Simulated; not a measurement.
# CH₄ (triplet): the correlation ladder at distance H1–H2 along a hydrogen transfer = 0.829 Å, cc-pVDZ

How much of the correlation energy of CH₄ (triplet) does each wave-function method recover here?

Computed with an electronic-structure code, Gaussian basis. Level: cc-pVDZ, core rule «outside noble gas», up to 1 orbitals frozen.

Plan: UHF; CCSD(T) on ROHF; CCSD(T) on UHF; BCCD(T) on ROHF; CISD; CCSDT(Q) on ROHF; CCSDT(Q) on UHF; CISDTQ; CCSDTQ on ROHF; CCSDTQ on UHF; CASSCF and MRCISD+Q, 4 electrons in 4 orbitals; CASSCF and NEVPT2, 4 electrons in 4 orbitals; CASSCF and MRCISD+Q, 8 electrons in 8 orbitals; CASSCF and NEVPT2, 8 electrons in 8 orbitals; Full CI.

## Step 1: The system

The geometry derives from fragments relaxed apart (PBE0/def2-TZVP) and kept rigid, so it is no stationary point. A hydrogen atom is moved between rigid fragments.

5 atoms, charge 0, spin multiplicity 3.

Atoms are counted from 1 here; the program's logs count them from 0.

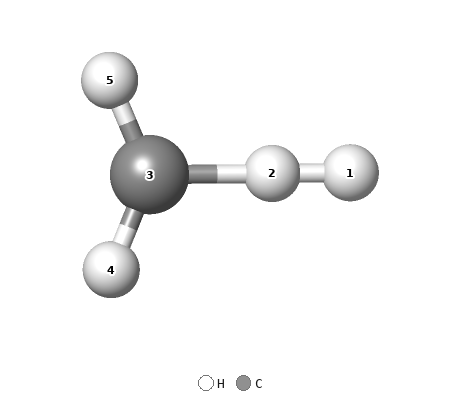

The structure; hydrogen white, carbon grey; atoms are numbered from 1 in the order of the file.

In the tables R marks a restricted open-shell determinant and U an unrestricted one; 'valence' is the active space of 8 electrons in 8 orbitals; 'pair' is the active space of 4 electrons in 4 orbitals; energies count from the table's Hartree-Fock row.

## Step 2: UHF

The input, in.yaml:

```yaml
crystal:
  periodic: [false, false, false]
  atoms:
    - {symbol: H, position_ang: [-1.964765, 0.000000, 0.000000]}
    - {symbol: H, position_ang: [-1.135765, 0.000000, 0.000000]}
    - {symbol: C, position_ang: [0.163235, 0.000000, 0.000000]}
    - {symbol: H, position_ang: [0.577703, 0.000000, 0.996161]}
    - {symbol: H, position_ang: [0.577703, 0.000000, -0.996161]}
basis:
  gaussian: {orbitals: cc-pVDZ}
magnetization: {spin_polarized: true, initial_magnetization: 2}
hamiltonian: {xc: hf}
output: {orbitals: {seedname: orbitals}}
```

Started as:

```console
$ dft run in.yaml --threads 1 --pin off --events-out ev --progress --plain --max-ram 2764MiB --backend cpu
```

The program printed:

```text
Functional definition: HF
  name "HF"
  cite "Fock, Z. Phys. 61, 126 (1930) doi:10.1007/BF01340294"
  parent pbe
  exchange = exact_x
  correlation = 0
301 factors; integrals over basis functions are off by at most 1.4e-3 eV
mean field evaluation 1: about -1088.1274 eV, gradient 1.0e1 eV
mean field evaluation 2: about -1088.1273 eV, gradient 1.0e1 eV
mean field evaluation 4: about -1089.0213 eV, gradient 1.4e0 eV
mean field evaluation 8: about -1089.0483 eV, gradient 1.9e-3 eV
mean field -1089.04829714 eV, -40.0217867363 hartree, gradient 2.6e-5 eV, S^2 2.039666; 0 other end points of the search recorded, 0 dependent functions left out
reference -1089.04829714 eV, -40.0217867363 hartree; 6, 4 occupied and 28, 30 virtual orbitals, 301 factors
Total energy: -1089.04829714 eV, -40.0217867363 hartree
```

Run time: 0.12 s. Hardware: 1 thread of AMD EPYC 7R13, shared host.

From the report: ⟨S²⟩ of the determinant 2.040 (pure triplet: 2.00).

## Step 3: CCSD(T) on ROHF

Edit in.yaml of step 2 so:

```diff
@@ -10,4 +10,3 @@
   gaussian: {orbitals: cc-pVDZ}
-magnetization: {spin_polarized: true, initial_magnetization: 2}
-hamiltonian: {xc: hf}
-output: {orbitals: {seedname: orbitals}}
+magnetization: {spin_polarized: false, initial_magnetization: 2}
+correlation: {method: ccsd_t, electrons: outside_noble_gas}
```

The command is unchanged.

The program printed (excerpt; [...] marks lines left out):

```text
Functional definition: HF
  name "HF"
  cite "Fock, Z. Phys. 61, 126 (1930) doi:10.1007/BF01340294"
  parent pbe
[...]
301 factors; integrals over basis functions are off by at most 1.4e-3 eV
[...]
mean field -1088.67761855 eV, -40.0081645496 hartree, gradient 9.1e-7 eV, S^2 2.000000; 0 other end points of the search recorded, 0 dependent functions left out
1 core orbitals not correlated: weight in the atoms' cores, before any rotation towards them, 1.000 or more for the frozen orbitals, at most 0.000 for the correlated occupied ones
reference -1088.67761855 eV, -40.0081645496 hartree; 5, 3 occupied and 28, 30 virtual orbitals, 301 factors
second order -3.81192038 eV of doubles, -0.19398961 eV of singles
cycle   1  -4.54120739 eV  change   -5.3e-1 eV  update   4.7e-2
[...]
cycle   9  -4.72919790 eV  change    2.8e-6 eV  update   3.7e-6
perturbative correction -0.08624329 eV, -0.0031693825 hartree
Total energy: -1093.49305974 eV, -40.1851287492 hartree
```

Wall time 0.58 s (1 thread of AMD EPYC 7R13, shared host).

From the report: correlation -4.8154 eV; T1 0.025; largest double amplitude 0.04.

## Step 4: CCSD(T) on UHF

Edit in.yaml of step 3 so:

```diff
@@ -10,3 +10,3 @@
   gaussian: {orbitals: cc-pVDZ}
-magnetization: {spin_polarized: false, initial_magnetization: 2}
+magnetization: {spin_polarized: true, initial_magnetization: 2}
 correlation: {method: ccsd_t, electrons: outside_noble_gas}
```

Same command.

The program printed (excerpt; [...] marks lines left out):

```text
Functional definition: HF
  name "HF"
  cite "Fock, Z. Phys. 61, 126 (1930) doi:10.1007/BF01340294"
  parent pbe
[...]
301 factors; integrals over basis functions are off by at most 1.4e-3 eV
[...]
mean field -1089.04829714 eV, -40.0217867363 hartree, gradient 3.0e-6 eV, S^2 2.039666; 1 other end points of the search recorded, 0 dependent functions left out
1 core orbitals not correlated: weight in the atoms' cores, before any rotation towards them, 1.000 or more for the frozen orbitals, at most 0.000 for the correlated occupied ones
reference -1089.04829714 eV, -40.0217867363 hartree; 5, 3 occupied and 28, 30 virtual orbitals, 301 factors
second order -3.60485631 eV of doubles, -0.00000000 eV of singles
cycle   1  -4.14324026 eV  change   -5.4e-1 eV  update   4.9e-2
[...]
cycle   9  -4.36436402 eV  change    4.9e-6 eV  update   6.8e-6
perturbative correction -0.08039768 eV, -0.0029545601 hartree
Total energy: -1093.49305884 eV, -40.1851287160 hartree
```

It took 0.54 s on 1 thread of AMD EPYC 7R13, shared host.

From the report: ⟨S²⟩ of the determinant 2.040 (pure triplet: 2.00); correlation -4.4448 eV; T1 0.013; largest double amplitude 0.04.

## Step 5: BCCD(T) on ROHF

Edit in.yaml of step 4 so:

```diff
@@ -10,3 +10,3 @@
   gaussian: {orbitals: cc-pVDZ}
-magnetization: {spin_polarized: true, initial_magnetization: 2}
-correlation: {method: ccsd_t, electrons: outside_noble_gas}
+magnetization: {spin_polarized: false, initial_magnetization: 2}
+correlation: {method: bccd_t, electrons: outside_noble_gas}
```

Same command.

The program printed (excerpt; [...] marks lines left out):

```text
Functional definition: HF
  name "HF"
  cite "Fock, Z. Phys. 61, 126 (1930) doi:10.1007/BF01340294"
  parent pbe
[...]
301 factors; integrals over basis functions are off by at most 1.4e-3 eV
[...]
mean field -1088.67761855 eV, -40.0081645496 hartree, gradient 9.1e-7 eV, S^2 2.000000; 0 other end points of the search recorded, 0 dependent functions left out
1 core orbitals not correlated: weight in the atoms' cores, before any rotation towards them, 1.000 or more for the frozen orbitals, at most 0.000 for the correlated occupied ones
reference -1088.67761855 eV, -40.0081645496 hartree; 5, 3 occupied and 28, 30 virtual orbitals, 301 factors
second order -3.81192038 eV of doubles, -0.19398961 eV of singles
cycle   1  -4.56714016 eV  change   -5.6e-1 eV  update   4.8e-2
[...]
cycle  10  -4.73061211 eV  change    6.7e-7 eV  update   3.2e-6
perturbative correction -0.08439453 eV, -0.0031014416 hartree
Total energy: -1093.49262519 eV, -40.1851127798 hartree
```

It took 0.73 s on 1 thread of AMD EPYC 7R13, shared host.

From the report: correlation -4.8150 eV; largest double amplitude 0.04.

## Step 6: CISD

Edit in.yaml of step 5 so:

```diff
@@ -11,2 +11,2 @@
 magnetization: {spin_polarized: false, initial_magnetization: 2}
-correlation: {method: bccd_t, electrons: outside_noble_gas}
+correlation: {active_space: {ras: {orbitals: [3, 2, 28], electrons: 8, max_holes: 2, max_particles: 2}, fixed_orbitals: true}}
```

The command is unchanged.

The program printed:

```text
Functional definition: HF
  name "HF"
  cite "Fock, Z. Phys. 61, 126 (1930) doi:10.1007/BF01340294"
  parent pbe
  exchange = exact_x
  correlation = 0
301 factors; integrals over basis functions are off by at most 1.4e-3 eV
mean field evaluation 1: about -1088.0687 eV, gradient 1.1e1 eV
mean field evaluation 2: about -1088.0686 eV, gradient 1.1e1 eV
mean field evaluation 4: about -1088.6689 eV, gradient 1.3e0 eV
mean field evaluation 8: about -1088.6776 eV, gradient 2.3e-3 eV
mean field -1088.67761855 eV, -40.0081645496 hartree, gradient 9.1e-7 eV, S^2 2.000000; 0 other end points of the search recorded, 0 dependent functions left out
reference -1088.67761855 eV, -40.0081645496 hartree; 6, 4 occupied and 28, 30 virtual orbitals, 301 factors
state -1093.20935566 eV, -40.1747028166 hartree
Total energy: -1093.20935566 eV, -40.1747028166 hartree
```

It took 0.76 s on 1 thread of AMD EPYC 7R13, shared host.

From the report: 17,230 determinants.

## Step 7: CCSDT(Q) on ROHF

Edit in.yaml of step 6 so:

```diff
@@ -11,2 +11,2 @@
 magnetization: {spin_polarized: false, initial_magnetization: 2}
-correlation: {active_space: {ras: {orbitals: [3, 2, 28], electrons: 8, max_holes: 2, max_particles: 2}, fixed_orbitals: true}}
+correlation: {method: ccsdt_q, electrons: outside_noble_gas}
```

The command is unchanged.

The program printed (excerpt; [...] marks lines left out):

```text
Functional definition: HF
  name "HF"
  cite "Fock, Z. Phys. 61, 126 (1930) doi:10.1007/BF01340294"
  parent pbe
[...]
589 factors; integrals over basis functions are off by at most 1.9e-7 eV
[...]
mean field -1088.67762764 eV, -40.0081648836 hartree, gradient 9.1e-7 eV, S^2 2.000000; 0 other end points of the search recorded, 0 dependent functions left out
1 core orbitals not correlated: weight in the atoms' cores, before any rotation towards them, 1.000 or more for the frozen orbitals, at most 0.000 for the correlated occupied ones
reference -1088.67762764 eV, -40.0081648836 hartree; 5, 3 occupied and 28, 30 virtual orbitals, 589 factors
second order -3.81192759 eV of doubles, -0.19398909 eV of singles
cycle   1  -4.54118834 eV  change   -5.3e-1 eV  update   5.2e-2
[...]
cycle  13  -4.82929925 eV  change   -6.4e-7 eV  update   3.6e-7
perturbative correction -0.00373396 eV, -0.0001372204 hartree
Total energy: -1093.51066085 eV, -40.1857755780 hartree
```

Run time: 5.5 s. Hardware: 1 thread of AMD EPYC 7R13, shared host.

From the report: correlation -4.8330 eV; T1 0.025; largest double amplitude 0.05.

## Step 8: CCSDT(Q) on UHF

Edit in.yaml of step 7 so:

```diff
@@ -10,3 +10,3 @@
   gaussian: {orbitals: cc-pVDZ}
-magnetization: {spin_polarized: false, initial_magnetization: 2}
+magnetization: {spin_polarized: true, initial_magnetization: 2}
 correlation: {method: ccsdt_q, electrons: outside_noble_gas}
```

The command is unchanged.

The program printed (excerpt; [...] marks lines left out):

```text
Functional definition: HF
  name "HF"
  cite "Fock, Z. Phys. 61, 126 (1930) doi:10.1007/BF01340294"
  parent pbe
[...]
589 factors; integrals over basis functions are off by at most 1.9e-7 eV
[...]
mean field -1089.04830517 eV, -40.0217870314 hartree, gradient 3.0e-6 eV, S^2 2.039666; 1 other end points of the search recorded, 0 dependent functions left out
1 core orbitals not correlated: weight in the atoms' cores, before any rotation towards them, 1.000 or more for the frozen orbitals, at most 0.000 for the correlated occupied ones
reference -1089.04830517 eV, -40.0217870314 hartree; 5, 3 occupied and 28, 30 virtual orbitals, 589 factors
second order -3.60486260 eV of doubles, -0.00000000 eV of singles
cycle   1  -4.14322207 eV  change   -5.4e-1 eV  update   5.3e-2
[...]
cycle  12  -4.45954986 eV  change   -2.6e-7 eV  update   9.8e-7
perturbative correction -0.00351937 eV, -0.0001293345 hartree
Total energy: -1093.51137440 eV, -40.1858018004 hartree
```

It took 4.2 s on 1 thread of AMD EPYC 7R13, shared host.

From the report: ⟨S²⟩ of the determinant 2.040 (pure triplet: 2.00); correlation -4.4631 eV; T1 0.013; largest double amplitude 0.05.

## Step 9: CISDTQ

Edit in.yaml of step 8 so:

```diff
@@ -10,3 +10,3 @@
   gaussian: {orbitals: cc-pVDZ}
-magnetization: {spin_polarized: true, initial_magnetization: 2}
-correlation: {method: ccsdt_q, electrons: outside_noble_gas}
+magnetization: {spin_polarized: false, initial_magnetization: 2}
+correlation: {active_space: {ras: {orbitals: [3, 2, 28], electrons: 8, max_holes: 4, max_particles: 4}, fixed_orbitals: true}}
```

Started as:

```console
$ dft run in.yaml --threads 5 --pin off --events-out ev --progress --plain --max-ram 82944MiB --backend cuda --devices 0, --max-vram 75GiB
```

The program printed:

```text
Functional definition: HF
  name "HF"
  cite "Fock, Z. Phys. 61, 126 (1930) doi:10.1007/BF01340294"
  parent pbe
  exchange = exact_x
  correlation = 0
301 factors; integrals over basis functions are off by at most 1.4e-3 eV
mean field evaluation 1: about -1088.0687 eV, gradient 1.1e1 eV
mean field evaluation 2: about -1088.0686 eV, gradient 1.1e1 eV
mean field evaluation 4: about -1088.6690 eV, gradient 1.3e0 eV
mean field evaluation 8: about -1088.6776 eV, gradient 2.3e-3 eV
mean field -1088.67761855 eV, -40.0081645496 hartree, gradient 9.1e-7 eV, S^2 2.000000; 0 other end points of the search recorded, 0 dependent functions left out
reference -1088.67761855 eV, -40.0081645496 hartree; 6, 4 occupied and 28, 30 virtual orbitals, 301 factors
state -1093.50451939 eV, -40.1855498836 hartree
Total energy: -1093.50451939 eV, -40.1855498836 hartree
```

Run time: 2.3 s. Hardware: 1 × H100 with 5 threads of AMD EPYC 7R13, shared host; peak host memory 0.89 GiB.

From the report: 5,773,304 determinants.

## Step 10: CCSDTQ on ROHF

Edit in.yaml of step 9 so:

```diff
@@ -11,2 +11,2 @@
 magnetization: {spin_polarized: false, initial_magnetization: 2}
-correlation: {active_space: {ras: {orbitals: [3, 2, 28], electrons: 8, max_holes: 4, max_particles: 4}, fixed_orbitals: true}}
+correlation: {method: ccsdtq, electrons: outside_noble_gas}
```

The command is unchanged.

The program printed (excerpt; [...] marks lines left out):

```text
Functional definition: HF
  name "HF"
  cite "Fock, Z. Phys. 61, 126 (1930) doi:10.1007/BF01340294"
  parent pbe
[...]
589 factors; integrals over basis functions are off by at most 1.9e-7 eV
[...]
mean field -1088.67762764 eV, -40.0081648836 hartree, gradient 9.1e-7 eV, S^2 2.000000; 0 other end points of the search recorded, 0 dependent functions left out
1 core orbitals not correlated: weight in the atoms' cores, before any rotation towards them, 1.000 or more for the frozen orbitals, at most 0.000 for the correlated occupied ones
reference -1088.67762764 eV, -40.0081648836 hartree; 5, 3 occupied and 28, 30 virtual orbitals, 589 factors
second order -3.81192759 eV of doubles, -0.19398909 eV of singles
cycle   1  -4.54118966 eV  change   -5.3e-1 eV  update   5.2e-2
[...]
cycle  14  -4.83328218 eV  change   -5.4e-8 eV  update   2.2e-7
Total energy: -1093.51090982 eV, -40.1857847275 hartree
```

Wall time 7.5 s (1 × H100 with 5 threads of AMD EPYC 7R13, shared host); peak host memory 0.85 GiB.

From the report: correlation -4.8333 eV; T1 0.025; largest double amplitude 0.05.

## Step 11: CCSDTQ on UHF

Edit in.yaml of step 10 so:

```diff
@@ -10,3 +10,3 @@
   gaussian: {orbitals: cc-pVDZ}
-magnetization: {spin_polarized: false, initial_magnetization: 2}
+magnetization: {spin_polarized: true, initial_magnetization: 2}
 correlation: {method: ccsdtq, electrons: outside_noble_gas}
```

The command is unchanged.

The program printed (excerpt; [...] marks lines left out):

```text
Functional definition: HF
  name "HF"
  cite "Fock, Z. Phys. 61, 126 (1930) doi:10.1007/BF01340294"
  parent pbe
[...]
589 factors; integrals over basis functions are off by at most 1.9e-7 eV
[...]
mean field -1089.04830517 eV, -40.0217870314 hartree, gradient 3.0e-6 eV, S^2 2.039666; 1 other end points of the search recorded, 0 dependent functions left out
1 core orbitals not correlated: weight in the atoms' cores, before any rotation towards them, 1.000 or more for the frozen orbitals, at most 0.000 for the correlated occupied ones
reference -1089.04830517 eV, -40.0217870314 hartree; 5, 3 occupied and 28, 30 virtual orbitals, 589 factors
second order -3.60486260 eV of doubles, -0.00000000 eV of singles
cycle   1  -4.14322331 eV  change   -5.4e-1 eV  update   5.3e-2
[...]
cycle  14  -4.46333709 eV  change   -2.5e-7 eV  update   3.2e-7
Total energy: -1093.51164226 eV, -40.1858116442 hartree
```

It took 7.5 s on 1 × H100 with 5 threads of AMD EPYC 7R13, shared host; peak host memory 0.85 GiB.

From the report: ⟨S²⟩ of the determinant 2.040 (pure triplet: 2.00); correlation -4.4633 eV; T1 0.013; largest double amplitude 0.05.

## Step 12: CASSCF and MRCISD+Q, 4 electrons in 4 orbitals

Edit in.yaml of step 11 so:

```diff
@@ -10,3 +10,3 @@
   gaussian: {orbitals: cc-pVDZ}
-magnetization: {spin_polarized: true, initial_magnetization: 2}
-correlation: {method: ccsdtq, electrons: outside_noble_gas}
+magnetization: {spin_polarized: false, initial_magnetization: 2}
+correlation: {method: fic_mrcisd_q, electrons: outside_noble_gas, active_space: {window: {electrons: 4, orbitals: 4}}}
```

Started as:

```console
$ dft run in.yaml --threads 1 --pin off --events-out ev --progress --plain --max-ram 2764MiB --backend cpu
```

The program printed (excerpt; [...] marks lines left out):

```text
Functional definition: HF
  name "HF"
  cite "Fock, Z. Phys. 61, 126 (1930) doi:10.1007/BF01340294"
  parent pbe
[...]
301 factors; integrals over basis functions are off by at most 1.4e-3 eV
[...]
mean field -1088.67761855 eV, -40.0081645496 hartree, gradient 9.1e-7 eV, S^2 2.000000; 0 other end points of the search recorded, 0 dependent functions left out
reference -1088.67761855 eV, -40.0081645496 hartree; 6, 4 occupied and 28, 30 virtual orbitals, 301 factors
state -1089.36984991 eV, -40.0336035829 hartree
contracted CI cycle   1: correlation 0.00000000 eV, 0.0000000000 hartree, residual 1.73e1 eV
contracted CI cycle   2: correlation -3.78422210 eV, -0.1390675971 hartree, residual 2.75e0 eV
contracted CI cycle   3: correlation -3.89112740 eV, -0.1429962946 hartree, residual 6.33e-1 eV
contracted CI cycle   4: correlation -3.89707933 eV, -0.1432150238 hartree, residual 1.48e-1 eV
contracted CI cycle   5: correlation -3.89741220 eV, -0.1432272566 hartree, residual 4.69e-2 eV
contracted CI cycle   6: correlation -3.89744516 eV, -0.1432284677 hartree, residual 1.59e-2 eV
contracted CI cycle   7: correlation -3.89744945 eV, -0.1432286255 hartree, residual 5.00e-3 eV
contracted CI cycle   8: correlation -3.89744989 eV, -0.1432286415 hartree, residual 1.63e-3 eV
contracted CI cycle   9: correlation -3.89744993 eV, -0.1432286430 hartree, residual 5.14e-4 eV
state -1089.36984991 eV, -40.0336035829 hartree; corrected -1093.50048041 eV, -40.1854014539 hartree
Total energy: -1093.50048041 eV, -40.1854014539 hartree
```

Wall time 0.61 s (1 thread of AMD EPYC 7R13, shared host).

From the report: 18 determinants; active occupations 1.97, 1.00, 1.00, 0.03.

## Step 13: CASSCF and NEVPT2, 4 electrons in 4 orbitals

Edit in.yaml of step 12 so:

```diff
@@ -11,2 +11,2 @@
 magnetization: {spin_polarized: false, initial_magnetization: 2}
-correlation: {method: fic_mrcisd_q, electrons: outside_noble_gas, active_space: {window: {electrons: 4, orbitals: 4}}}
+correlation: {method: sc_nevpt2, electrons: outside_noble_gas, active_space: {window: {electrons: 4, orbitals: 4}}}
```

Launched as before.

The program printed:

```text
Functional definition: HF
  name "HF"
  cite "Fock, Z. Phys. 61, 126 (1930) doi:10.1007/BF01340294"
  parent pbe
  exchange = exact_x
  correlation = 0
301 factors; integrals over basis functions are off by at most 1.4e-3 eV
mean field evaluation 1: about -1088.0687 eV, gradient 1.1e1 eV
mean field evaluation 2: about -1088.0686 eV, gradient 1.1e1 eV
mean field evaluation 4: about -1088.6689 eV, gradient 1.3e0 eV
mean field evaluation 8: about -1088.6776 eV, gradient 2.3e-3 eV
mean field -1088.67761855 eV, -40.0081645496 hartree, gradient 9.1e-7 eV, S^2 2.000000; 0 other end points of the search recorded, 0 dependent functions left out
reference -1088.67761855 eV, -40.0081645496 hartree; 6, 4 occupied and 28, 30 virtual orbitals, 301 factors
state -1089.36984991 eV, -40.0336035829 hartree
state -1089.36984991 eV, -40.0336035829 hartree; corrected -1092.71426375 eV, -40.1565085246 hartree
Total energy: -1092.71426375 eV, -40.1565085246 hartree
```

Run time: 0.28 s. Hardware: 1 thread of AMD EPYC 7R13, shared host.

From the report: 18 determinants; active occupations 1.97, 1.00, 1.00, 0.03.

## Step 14: CASSCF and MRCISD+Q, 8 electrons in 8 orbitals

Edit in.yaml of step 13 so:

```diff
@@ -11,2 +11,2 @@
 magnetization: {spin_polarized: false, initial_magnetization: 2}
-correlation: {method: sc_nevpt2, electrons: outside_noble_gas, active_space: {window: {electrons: 4, orbitals: 4}}}
+correlation: {method: fic_mrcisd_q, electrons: outside_noble_gas, active_space: {window: {electrons: 8, orbitals: 8}, shells: [{species: C, l: s, shell: 2}, {species: C, l: p, shell: 2}, {species: H, l: s, shell: 1}]}}
```

The command is unchanged.

The program printed (excerpt; [...] marks lines left out):

```text
Functional definition: HF
  name "HF"
  cite "Fock, Z. Phys. 61, 126 (1930) doi:10.1007/BF01340294"
  parent pbe
[...]
589 factors; integrals over basis functions are off by at most 1.9e-7 eV
[...]
mean field -1088.67762764 eV, -40.0081648836 hartree, gradient 9.1e-7 eV, S^2 2.000000; 0 other end points of the search recorded, 0 dependent functions left out
reference -1088.67762764 eV, -40.0081648836 hartree; 6, 4 occupied and 28, 30 virtual orbitals, 589 factors
state -1090.53342449 eV, -40.0763641600 hartree
contracted CI cycle   1: correlation 0.00000000 eV, 0.0000000000 hartree, residual 1.49e1 eV
contracted CI cycle   2: correlation -2.74270519 eV, -0.1007925566 hartree, residual 2.91e0 eV
contracted CI cycle   3: correlation -2.84334269 eV, -0.1044909167 hartree, residual 5.47e-1 eV
contracted CI cycle   4: correlation -2.84718220 eV, -0.1046320158 hartree, residual 1.30e-1 eV
contracted CI cycle   5: correlation -2.84738780 eV, -0.1046395715 hartree, residual 3.07e-2 eV
contracted CI cycle   6: correlation -2.84739869 eV, -0.1046399719 hartree, residual 6.66e-3 eV
contracted CI cycle   7: correlation -2.84739919 eV, -0.1046399903 hartree, residual 1.34e-3 eV
state -1090.53342449 eV, -40.0763641600 hartree; corrected -1093.49978377 eV, -40.1853758529 hartree
Total energy: -1093.49978377 eV, -40.1853758529 hartree
Checks for a lower state left out: starts, orbital_swaps
```

Run time: 2.5 s. Hardware: 1 thread of AMD EPYC 7R13, shared host.

From the report: 1,250 determinants; active occupations 1.98, 1.98, 1.97, 1.00, 1.00, 0.03, 0.02, 0.02.

(Part 1 of 2 ends here.)
